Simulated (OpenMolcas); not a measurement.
Cr³⁺: multiconfigurational calculation

System: Cr³⁺, among 8 point charges of −1 e at 1.64 Å, cube (Oh), whose field is part of the energies.
Method: state-averaged SS-CASPT2, IPEA shift 0.25, imaginary shift 0.1 hartree, closed shells 3s 3p correlated, active space 3 electrons in the shell 3d, basis ANO-RCC-VDZP, DKH2 scalar Hamiltonian, spin-orbit coupling by RASSI with atomic mean-field integrals (OpenMolcas).

### Input
```
&GATEWAY
Coord
1

Cr 0.0 0.0 0.0
Basis=ANO-RCC-VDZP
Group=XYZ
NoMove
AngMom=0.0 0.0 0.0
AMFI
XField
4 Angstrom 0
0.946854 0.946854 0.946854 -1.000000
0.946854 0.946854 -0.946854 -1.000000
0.946854 -0.946854 0.946854 -1.000000
0.946854 -0.946854 -0.946854 -1.000000
&SEWARD
&RASSCF
FileOrb=start.orb
Symmetry=1
Spin=4
nActEl=3 0 0
Inactive=3 6
Ras2=5 0
CIRoot=10 10 1
SDav=10
CIMx=300
Iter=120 100
PrWF=0.3
OrbListing=Nothing
MaxOrb=0
>>> COPY $Project.JobIph JOB001
&RASSCF
FileOrb=start.orb
Symmetry=1
Spin=2
nActEl=3 0 0
Inactive=3 6
Ras2=5 0
CIRoot=40 40 1
SDav=40
CIMx=300
Iter=120 100
PrWF=0.3
OrbListing=Nothing
MaxOrb=0
>>> COPY $Project.JobIph JOB002
&RASSI
NrOfJobIphs=2 10 40
1 2 3 4 5 6 7 8 9 10
1 2 3 4 5 6 7 8 9 10 11 12 13 14 15 16 17 18 19 20 21 22 23 24 25 26 27
28 29 30 31 32 33 34 35 36 37 38 39 40
IphNames
JOB001
JOB002
EJob
SpinOrbit
DIPRint=1.0
SOCoupling=1000.0
Subsets=2
Property=9
'ANGMOM' 1 'ANGMOM' 2 'ANGMOM' 3 'MLTPL  1' 1 'MLTPL  1' 2 'MLTPL  1' 3
'AMFI' 1 'AMFI' 2 'AMFI' 3
SOProperty=3
'ANGMOM' 1 'ANGMOM' 2 'ANGMOM' 3
>>> COPY JOB001 $Project.JobIph
&CASPT2
Multistate=10 1 2 3 4 5 6 7 8 9 10
NoMult
Frozen=2 3
IPEA=0.25
Imaginary=0.1
MaxIter=60
WThr=0.0 0.3 0.05
PrWF=0.5
NoMix
>>> COPY JOB002 $Project.JobIph
&CASPT2
Multistate=40 1 2 3 4 5 6 7 8 9 10 11 12 13 14 15 16 17 18 19 20 21 22
23 24 25 26 27 28 29 30 31 32 33 34 35 36 37 38 39 40
NoMult
Frozen=2 3
IPEA=0.25
Imaginary=0.1
MaxIter=60
WThr=0.0 0.3 0.05
PrWF=0.5
NoMix
```

The file start.orb holds starting orbitals from an earlier step. A driver script formed the levels outside the program, from RASSI's spin-orbit matrix and the CASPT2 energies (for multi-state variants, the effective Hamiltonian), averaged over the components of each term or state. The log and the time are those of the CASPT2 step.

Hardware: 1 CPU thread, shared host.

Run as:
```bash
OMP_NUM_THREADS=1 MOLCAS_MEM=1689 MOLCAS_PROJECT=a pymolcas a.inp > a.log  # once for each step of the input, in one work folder
```

### Output (extracts)
```
--- CASPT2 ---
Orbital specifications:
      -----------------------

      Symmetry species                           1   2
                                                ag  au
      Frozen orbitals                            2   3
      Inactive orbitals                          1   3
      Active orbitals                            5   0
      Secondary orbitals                         7  13
      Deleted orbitals                           0   0
      Number of basis functions                 15  19
Type of calculation                        SS-CASPT2
      Fock operator                              state-specific
      IPEA shift                                 0.25
      Real shift                                 0.00
      Imaginary shift                            0.10
      The input orbitals will be transformed to quasi-canonical
Reference energy:       -1055.5310877372
      E2 (Non-variational):      -0.2600131436
      Shift correction:          -0.0000896146
      E2 (Variational):          -0.2601027582
      Total energy:           -1055.7911904954
      Residual norm:              0.0000001814
      Reference weight:           0.95751
      Contributions to the CASPT2 correlation energy
      Active & Virtual Only:         -0.0177390252
      One Inactive Excited:          -0.1126873954
      Two Inactive Excited:          -0.1295867231
Reference energy:       -1055.5310877372
      E2 (Non-variational):      -0.2590539865
      Shift correction:          -0.0000864541
      E2 (Variational):          -0.2591404405
      Total energy:           -1055.7902281777
      Residual norm:              0.0000008747
      Reference weight:           0.95801
      Contributions to the CASPT2 correlation energy
      Active & Virtual Only:         -0.0173339799
      One Inactive Excited:          -0.1123635275
      Two Inactive Excited:          -0.1293564790
::    CASPT2 Root  1     Total energy:  -1055.79119050
::    CASPT2 Root  2     Total energy:  -1055.79022818
::    CASPT2 Root  3     Total energy:  -1055.79002592
::    CASPT2 Root  4     Total energy:  -1055.77038869
::    CASPT2 Root  5     Total energy:  -1055.77023507
::    CASPT2 Root  6     Total energy:  -1055.76997408
::    CASPT2 Root  7     Total energy:  -1055.73758121
::    CASPT2 Root  8     Total energy:  -1055.70814703
::    CASPT2 Root  9     Total energy:  -1055.70815479
::    CASPT2 Root 10     Total energy:  -1055.70679477
--- CASPT2 ---
Orbital specifications:
      -----------------------

      Symmetry species                           1   2
                                                ag  au
      Frozen orbitals                            2   3
      Inactive orbitals                          1   3
      Active orbitals                            5   0
      Secondary orbitals                         7  13
      Deleted orbitals                           0   0
      Number of basis functions                 15  19
Type of calculation                        SS-CASPT2
      Fock operator                              state-specific
      IPEA shift                                 0.25
      Real shift                                 0.00
      Imaginary shift                            0.10
      The input orbitals will be transformed to quasi-canonical
Reference energy:       -1055.4649025683
      E2 (Non-variational):      -0.2660825178
      Shift correction:          -0.0000943226
      E2 (Variational):          -0.2661768404
      Total energy:           -1055.7310794087
      Residual norm:              0.0000001931
      Reference weight:           0.95666
      Contributions to the CASPT2 correlation energy
      Active & Virtual Only:         -0.0212059241
      One Inactive Excited:          -0.1134942043
      Two Inactive Excited:          -0.1313823894
Reference energy:       -1055.4649025683
      E2 (Non-variational):      -0.2660827818
      Shift correction:          -0.0000938448
      E2 (Variational):          -0.2661766267
      Total energy:           -1055.7310791949
      Residual norm:              0.0000001936
      Reference weight:           0.95667
      Contributions to the CASPT2 correlation energy
      Active & Virtual Only:         -0.0211990377
      One Inactive Excited:          -0.1135020385
      Two Inactive Excited:          -0.1313817057
::    CASPT2 Root  1     Total energy:  -1055.73107941
::    CASPT2 Root  2     Total energy:  -1055.73107919
::    CASPT2 Root  3     Total energy:  -1055.71942793
::    CASPT2 Root  4     Total energy:  -1055.71934053
::    CASPT2 Root  5     Total energy:  -1055.71767198
::    CASPT2 Root  6     Total energy:  -1055.71389854
::    CASPT2 Root  7     Total energy:  -1055.71402675
::    CASPT2 Root  8     Total energy:  -1055.71390689
::    CASPT2 Root  9     Total energy:  -1055.69974342
::    CASPT2 Root 10     Total energy:  -1055.69826736
::    CASPT2 Root 11     Total energy:  -1055.69857660
::    CASPT2 Root 12     Total energy:  -1055.69840208
::    CASPT2 Root 13     Total energy:  -1055.68561295
::    CASPT2 Root 14     Total energy:  -1055.68536294
::    CASPT2 Root 15     Total energy:  -1055.68521779
::    CASPT2 Root 16     Total energy:  -1055.67602790
::    CASPT2 Root 17     Total energy:  -1055.67611394
::    CASPT2 Root 18     Total energy:  -1055.67521232
::    CASPT2 Root 19     Total energy:  -1055.66944703
::    CASPT2 Root 20     Total energy:  -1055.66944368
::    CASPT2 Root 21     Total energy:  -1055.66390285
::    CASPT2 Root 22     Total energy:  -1055.66365922
::    CASPT2 Root 23     Total energy:  -1055.66390015
::    CASPT2 Root 24     Total energy:  -1055.65426280
::    CASPT2 Root 25     Total energy:  -1055.65427142
::    CASPT2 Root 26     Total energy:  -1055.65423770
::    CASPT2 Root 27     Total energy:  -1055.66037602
::    CASPT2 Root 28     Total energy:  -1055.66037309
::    CASPT2 Root 29     Total energy:  -1055.61825943
::    CASPT2 Root 30     Total energy:  -1055.61830699
```

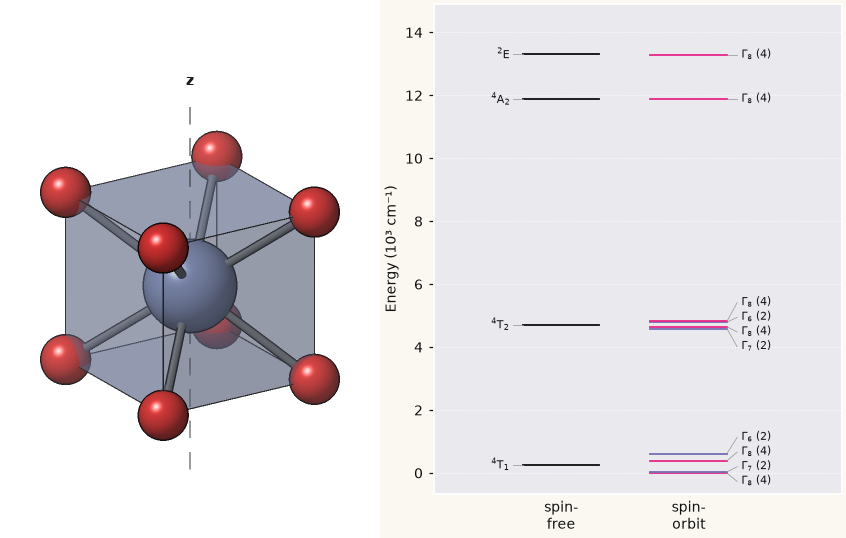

**Figure 1.** Cr³⁺ (3d³) among 8 point charges of −1 e at 1.64 Å, arranged as: cube (Oh), with its levels. Labels give the representation in O, Td, D4 or D3 as the site allows (double group for half-integer spin) where it could be assigned and, in brackets, the degeneracy; spin-free states, where drawn, share the zero of the spin-orbit levels. The ground level is Γ₈, 4-fold degenerate, 100 % from states of spin multiplicity 4. The next level lies at 36 cm⁻¹ (Γ₇). The lowest spin-free state is ⁴T₁, from the free-ion F term; of the same spin there follow at 4,450 cm⁻¹ (⁴T₂) and 11,600 cm⁻¹ (⁴A₂) above it.

### Key numbers

| quantity | value |
| --- | --- |
| outcome | converged; degenerate states are split by up to 385 cm⁻¹ |
| energy of the lowest spin-free term | −1055.79048 hartree |
| energy of the lowest spin-orbit level | −1055.79170 hartree |
| CASPT2 correlation energy | −0.2594 hartree |
| largest spread among components of a term | 385.4 cm⁻¹ |
| lowest reference weight | 0.947 |
| wall time | 3.6 s |

### Notes

The components of ²T2, which symmetry makes degenerate, are split by 385 cm⁻¹ in CASPT2, and those of 8 more by over 50 cm⁻¹. This is an artefact; the levels of such states rest on averages and are uncertain by about as much. Limits: point charges lack covalency, field too small at true ligand charges.
